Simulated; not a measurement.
**V_N (−1) in a 72-atom cell of AlN (P6_3mc)**

One charge state (−1) of a vacancy in AlN (P6_3mc), run in a cell of 72 host atoms with 1 N taken out.

Program: an electronic-structure code. Level of theory: plane-wave PAW DFT, r2SCAN; relaxation and single points of a defect supercell at fixed charge in a uniform background. Results are calculated unless marked as measured.

## (1) The starting structure

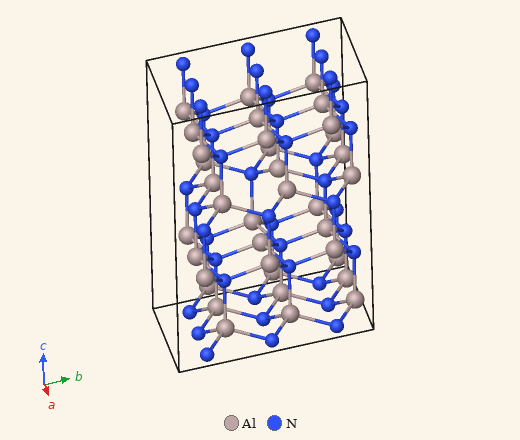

The cell as given, slightly off an axis (aluminium light grey, nitrogen blue). Some periodic images of atoms are drawn too.

The cell holds 71 atoms: 36 Al and 35 N. Its edges and angles: a = 9.180 Å, b = 9.180 Å, c = 9.807 Å, α = 90.0°, β = 90.0°, γ = 120.0°. It derives from AlN (space group P6_3mc). Nearest the centre at fractional (0.556, 0.444, 0.440): Al57 at 1.86 Å, Al26 at 1.86 Å, Al34 at 1.86 Å, Al33 at 1.87 Å, N63 at 3.02 Å, N32 at 3.02 Å, N39 at 3.02 Å, N28 at 3.02 Å. The cell carries charge −1.

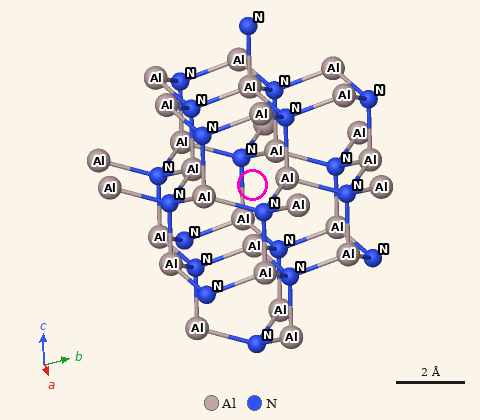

The atoms within 5 Å of the centre. A ring marks the centre wherever it is empty.

As a file:

```xyz
71
Lattice="9.1798 0.0000 0.0000 -4.5899 7.9499 0.0000 0.0000 0.0000 9.8071" Properties=species:S:1:pos:R:3 pbc="T T T"
Al    1.5300    0.8833    2.4479
Al    0.0000    1.7666    4.8997
N     1.5300    0.8833    4.3190
N     0.0000    1.7666    1.8673
Al    1.5300    0.8833    7.3514
Al    0.0000    1.7666    9.8032
N     1.5300    0.8833    9.2226
N     0.0000    1.7666    6.7708
Al    0.0000    3.5333    2.4479
Al   -1.5300    4.4166    4.8997
N     0.0000    3.5333    4.3190
N    -1.5300    4.4166    1.8673
Al    0.0000    3.5333    7.3514
Al   -1.5300    4.4166    9.8032
N     0.0000    3.5333    9.2226
N    -1.5300    4.4166    6.7708
Al   -1.5300    6.1833    2.4479
Al   -3.0599    7.0666    4.8997
N    -1.5300    6.1833    4.3190
N    -3.0599    7.0666    1.8673
Al   -1.5300    6.1833    7.3514
Al   -3.0599    7.0666    9.8032
N    -1.5300    6.1833    9.2226
N    -3.0599    7.0666    6.7708
Al    4.5899    0.8833    2.4479
Al    3.0599    1.7666    4.8997
N     4.5899    0.8833    4.3190
N     3.0599    1.7666    1.8673
Al    4.5899    0.8833    7.3514
Al    3.0599    1.7666    9.8032
N     4.5899    0.8833    9.2226
N     3.0599    1.7666    6.7708
Al    3.0599    3.5333    2.4479
Al    1.5300    4.4166    4.8997
N     1.5300    4.4166    1.8673
Al    3.0599    3.5333    7.3514
Al    1.5300    4.4166    9.8032
N     3.0599    3.5333    9.2226
N     1.5300    4.4166    6.7708
Al    1.5300    6.1833    2.4479
Al    0.0000    7.0666    4.8997
N     1.5300    6.1833    4.3190
N     0.0000    7.0666    1.8673
Al    1.5300    6.1833    7.3514
Al    0.0000    7.0666    9.8032
N     1.5300    6.1833    9.2226
N     0.0000    7.0666    6.7708
Al    7.6498    0.8833    2.4479
Al    6.1198    1.7666    4.8997
N     7.6498    0.8833    4.3190
N     6.1198    1.7666    1.8673
Al    7.6498    0.8833    7.3514
Al    6.1198    1.7666    9.8032
N     7.6498    0.8833    9.2226
N     6.1198    1.7666    6.7708
Al    6.1198    3.5333    2.4479
Al    4.5899    4.4166    4.8997
N     6.1198    3.5333    4.3190
N     4.5899    4.4166    1.8673
Al    6.1198    3.5333    7.3514
Al    4.5899    4.4166    9.8032
N     6.1198    3.5333    9.2226
N     4.5899    4.4166    6.7708
Al    4.5899    6.1833    2.4479
Al    3.0599    7.0666    4.8997
N     4.5899    6.1833    4.3190
N     3.0599    7.0666    1.8673
Al    4.5899    6.1833    7.3514
Al    3.0599    7.0666    9.8032
N     4.5899    6.1833    9.2226
N     3.0599    7.0666    6.7708
```

The host's dielectric constants go in as inputs: (4.49, 4.49, 4.72) for the electrons alone, (8.15, 8.15, 9.65) with the ions, computed on the host (DFPT, PBEsol, on the r2SCAN cell), and a cell off the functional's own equilibrium shifts the ionic part.

The relaxed host is scaled by −1.5 % along all axes; the dielectric constants are those of the unstrained host.

The cell's shortest repeat is 9.2 Å.

## (2) Relaxing the atoms, r2SCAN

Random displacements of about 0.05 Å break the site symmetry at the start, so that the relaxation can reach a distorted minimum if there is one. Forces are taken at one point at (¼, ¼, ¼). The cell holds 1 electron more than the neutral one, with a uniform background that keeps it neutral on the whole.

The input, qm1.relax/input.yaml:

```yaml
crystal:
  lattice:
    - [3.05992402, 3.0e-08, 0.0]
    - [-1.52996203, 2.64997192, 0.0]
    - [0.0, 0.0, 4.90356528]
  atoms:
    - { symbol: Al, position: [0.66666667, 0.33333333, 0.49920333] }
    - { symbol: Al, position: [0.33333333, 0.66666667, 0.99920333] }
    - { symbol: "N", position: [0.66666667, 0.33333333, 0.88079667] }
    - { symbol: "N", position: [0.33333333, 0.66666667, 0.38079667] }
  supercell: [3, 3, 2]
  defects: [{ vacancy: 34 }]
total_charge: -1
basis:
  ecutwfc: 500
  xc_grid: 2
hamiltonian:
  xc: r2scan
  pseudopotentials: { kind: paw, paw: { folder: soft_1 } }
kpoints:
  mp_grid: { grid: [1, 1, 1], shift: [0.25, 0.25, 0.25] }
scf:
  occupations: { method: fixed }
  max_iter: 100
output:
  forces: true
  charged_corrections: { epsilon: [4.49, 4.49, 4.72], static_epsilon: [8.15, 8.15, 9.65] }
relax:
  f_tol: 0.02
  max_steps: 80
  random_displacement: { amplitude: 0.05, seed: 3555 }
checkpoint:
  write: "../qm1.relax.run"
  compress: false
  write_wavefunctions: true
  write_every: 100000
```

Run with:

```console
> dft run input.yaml --threads 4 --pin off --max-ram 7536MiB --backend cpu --events-out ev --progress --plain --runs-dir out
```

Numbers of over 12 decimals in the logs are rounded to 6 here.

Output:

```text
[... repeated set-up lines and file paths are left out, and long positions are rounded to six places ...]
Engine: dft, aarch64-unknown-linux-gnu
Pseudopotentials: kind: paw
Pseudopotential: Al, paw, valence charge 3, recommended cutoff 500 eV (meta_gga), soft_1/Al.paw
Pseudopotential: N, paw, valence charge 5, recommended cutoff 500 eV (meta_gga), soft_1/N.paw
Functional definition: r2SCAN
  parameter k0 = 0.174
  parameter k1 = 0.065
  parameter a1 = 4.9479
  exchange = r2scan_x(k0 = k0, k1 = k1, a1 = a1)
  correlation = r2scan_c
Crystal: 71 atoms, lattice volume = 715.709 Å³
Basis set: ecut = 500 eV, 18143 PW (Γ), exchange–correlation on 144×144×144 points (8 copies of the dense FFT grid, shifted against one another)
Bands: 213, of which v1, the nominal top of the filled ones, is band 142 counted from 1 (141 counted from 0)
Symmetry: 1 space group operations
k-points: 1
Non-local potential: Al, projectors of the file, l = 0: 2, l = 1: 2, l = 2: 1
Non-local potential: N, projectors of the file, l = 0: 2, l = 1: 2, l = 2: 1
PAW form: soft (Blöchl's): semilocal exchange-correlation on the pseudo side does not see the compensation charge
PAW frozen core: Al, regenerated for the run's functional (the file was generated under x = pbe(κ = 0.804, μ = 0.219515), c = pbe(β = 0.066725))
PAW frozen core: N, regenerated for the run's functional (the file was generated under x = pbe(κ = 0.804, μ = 0.219515), c = pbe(β = 0.066725))
PAW one-centre angular grid: Al, 302 points (default); XC on 160 Gauss nodes
PAW one-centre angular grid: N, 302 points (default); XC on 160 Gauss nodes
Initial density: superposition of atomic densities (chi_scale 0.1, normalization cell, long waves kept (reshape's long-wave potential 0.18 eV rms))
Initial wavefunctions: pseudopotential atomic-orbital guess
Functional: x = r2scan, c = r2scan; τ floored in thin density (d = 2e-4 eV/Å³)
SCF iter   1: F=—  HF=-33054.415924 eV  |F-HF|=—  |Δ(HF+E_count)|=         —  Δρ=1.36e-1  dr2=1.61e2  dr2_τ=2.00e1  ethr=3.10e-3  ⟨swp⟩=5.0  Hψ=730  notcnv=0  defer=69
preconditioner: auto → Resta (q_TF=auto, 2.339 Å⁻¹)  ε∞=3.3  [insulator: Δε(μ)=0.160 eV  Ē_g=15.460 eV  n_scr=144 (ndim 8)  ℏωp=23.4 eV  f_vac=0.000  ε∞_Penn≈3.3]
SCF iter   2: F=—  HF=-33015.437736 eV  |F-HF|=—  |Δ(HF+E_count)|=    3.90e1  Δρ=4.78e-2  dr2=1.22e1  dr2_τ=3.51e0  ethr=3.10e-3  ⟨swp⟩=4.0  Hψ=466  notcnv=0  defer=69
SCF iter   3: F=—  HF=-33018.942367 eV  |F-HF|=—  |Δ(HF+E_count)|=    3.50e0  Δρ=2.56e-2  dr2=3.86e0  dr2_τ=1.72e-1  ethr=3.10e-3  ⟨swp⟩=3.0  Hψ=355  notcnv=0  defer=69
SCF iter   4: F=—  HF=-33019.303478 eV  |F-HF|=—  |Δ(HF+E_count)|=   3.61e-1  Δρ=1.31e-2  dr2=2.14e0  dr2_τ=7.27e-2  ethr=1.36e-3  ⟨swp⟩=4.0  Hψ=268  notcnv=0  defer=69
SCF iter   5: F=—  HF=-33019.130682 eV  |F-HF|=—  |Δ(HF+E_count)|=   1.73e-1  Δρ=5.10e-3  dr2=3.70e-1  dr2_τ=5.74e-3  ethr=7.52e-4  ⟨swp⟩=2.0  Hψ=223  notcnv=0  defer=69
SCF iter   6: F=—  HF=-33019.104349 eV  |F-HF|=—  |Δ(HF+E_count)|=   2.63e-2  Δρ=3.52e-3  dr2=1.62e-1  dr2_τ=1.57e-3  ethr=1.30e-4  ⟨swp⟩=2.0  Hψ=154  notcnv=0  defer=69
SCF iter   7: F=—  HF=-33019.145139 eV  |F-HF|=—  |Δ(HF+E_count)|=   4.08e-2  Δρ=7.22e-3  dr2=8.36e-1  dr2_τ=5.96e-3  ethr=5.70e-5  ⟨swp⟩=4.0  Hψ=237  notcnv=0  defer=69  recentre
SCF iter   8: F=—  HF=-33019.104717 eV  |F-HF|=—  |Δ(HF+E_count)|=   4.04e-2  Δρ=7.14e-3  dr2=7.86e-1  dr2_τ=4.27e-3  ethr=5.70e-5  ⟨swp⟩=2.0  Hψ=155  notcnv=0  defer=69
SCF iter   9: F=—  HF=-33019.105046 eV  |F-HF|=—  |Δ(HF+E_count)|=   3.29e-4  Δρ=3.66e-3  dr2=2.05e-1  dr2_τ=1.20e-3  ethr=5.70e-5  ⟨swp⟩=2.0  Hψ=153  notcnv=0  defer=68
SCF iter  10: F=—  HF=-33019.104125 eV  |F-HF|=—  |Δ(HF+E_count)|=   9.21e-4  Δρ=3.23e-3  dr2=1.62e-1  dr2_τ=6.34e-4  ethr=5.70e-5  ⟨swp⟩=2.0  Hψ=153  notcnv=0  defer=63
[...]
SCF iter  91: F=—  HF=-33019.099445 eV  |F-HF|=—  |Δ(HF+E_count)|=   2.92e-4  Δρ=7.88e-3  dr2=9.47e-1  dr2_τ=4.71e-3  ethr=2.20e-5  ⟨swp⟩=2.0  Hψ=153  notcnv=0  defer=62  recentre
SCF iter  92: F=—  HF=-33019.098749 eV  |F-HF|=—  |Δ(HF+E_count)|=   6.97e-4  Δρ=5.81e-3  dr2=5.14e-1  dr2_τ=2.45e-3  ethr=2.20e-5  ⟨swp⟩=1.0  Hψ=151  notcnv=0  defer=62
SCF iter  93: F=—  HF=-33019.099100 eV  |F-HF|=—  |Δ(HF+E_count)|=   3.52e-4  Δρ=2.88e-3  dr2=1.27e-1  dr2_τ=6.79e-4  ethr=2.20e-5  ⟨swp⟩=1.0  Hψ=151  notcnv=0  defer=62
SCF iter  94: F=—  HF=-33019.099261 eV  |F-HF|=—  |Δ(HF+E_count)|=   1.60e-4  Δρ=7.77e-3  dr2=9.21e-1  dr2_τ=4.59e-3  ethr=2.20e-5  ⟨swp⟩=2.0  Hψ=153  notcnv=0  defer=62  recentre
SCF iter  95: F=—  HF=-33019.098678 eV  |F-HF|=—  |Δ(HF+E_count)|=   5.82e-4  Δρ=4.45e-3  dr2=3.05e-1  dr2_τ=1.60e-3  ethr=2.20e-5  ⟨swp⟩=1.0  Hψ=151  notcnv=0  defer=62
SCF iter  96: F=—  HF=-33019.098946 eV  |F-HF|=—  |Δ(HF+E_count)|=   2.67e-4  Δρ=3.05e-3  dr2=1.43e-1  dr2_τ=1.19e-3  ethr=2.20e-5  ⟨swp⟩=2.0  Hψ=153  notcnv=0  defer=62
SCF iter  97: F=—  HF=-33019.100317 eV  |F-HF|=—  |Δ(HF+E_count)|=   1.37e-3  Δρ=8.15e-3  dr2=1.01e0  dr2_τ=5.81e-3  ethr=2.20e-5  ⟨swp⟩=2.0  Hψ=154  notcnv=0  defer=66  recentre
SCF iter  98: F=—  HF=-33019.099067 eV  |F-HF|=—  |Δ(HF+E_count)|=   1.25e-3  Δρ=8.25e-3  dr2=1.04e0  dr2_τ=5.16e-3  ethr=2.20e-5  ⟨swp⟩=1.0  Hψ=368  notcnv=0
SCF iter  99: F=—  HF=-33019.098818 eV  |F-HF|=—  |Δ(HF+E_count)|=   2.50e-4  Δρ=3.00e-3  dr2=1.37e-1  dr2_τ=1.01e-3  ethr=2.20e-5  ⟨swp⟩=1.0  Hψ=370  notcnv=0
SCF iter 100: F=—  HF=-33019.098998 eV  |F-HF|=—  |Δ(HF+E_count)|=   1.81e-4  Δρ=7.96e-3  dr2=9.65e-1  dr2_τ=4.75e-3  ethr=2.20e-5  ⟨swp⟩=1.0  Hψ=370  notcnv=0  recentre
Error: did not converge after 100 iterations: dr2 = 9.65e-1 (threshold 1.00e-5), under the density mixer `msr1`, which `scf.mixing.algorithm: auto` chose by the deck's other keys (type `scf.mixing.algorithm: msr1` to keep it); [...]
```

The job ended after 78 s (4 threads of Arm Neoverse V1, shared host; peak memory 1.4 GiB).

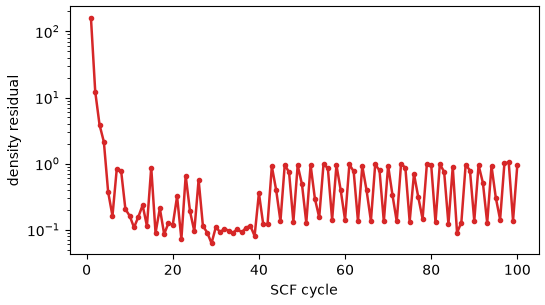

Residual by cycle in this run.

No converged result was reached; the numbers in the log don't describe the system.

After 100 cycles the residual stands at 0.96, against 0.13 at cycle 51 and a least value of 0.063. The cap of 100 cycles in the input ended the loop.

The program's message: “Error: did not converge after 100 iterations: dr2 = 9.65e-1 (threshold 1.00e-5), under the density mixer `msr1`, which `scf.mixing.algorithm: auto` chose by the deck's other keys (type `scf.mixing.alg …”

(Continued in part 2 of 2.)

[Logs are printed without paths, hosts, clocks, repeated set-up lines and the standing remarks that a program may print on its own settings, such as how far it seeks lower states.]

[Hosts, paths, dates, database ids (printed as entryN), source tags and the programs' standing remarks are cut or masked in the printed files.]

[A defect's name tells the site on which it was built; relaxed atoms can leave that site.]

[For some hosts the program warned that the k-mesh of the response run may be too coarse for force constants and the static dielectric constant; such warnings are not shown here.]
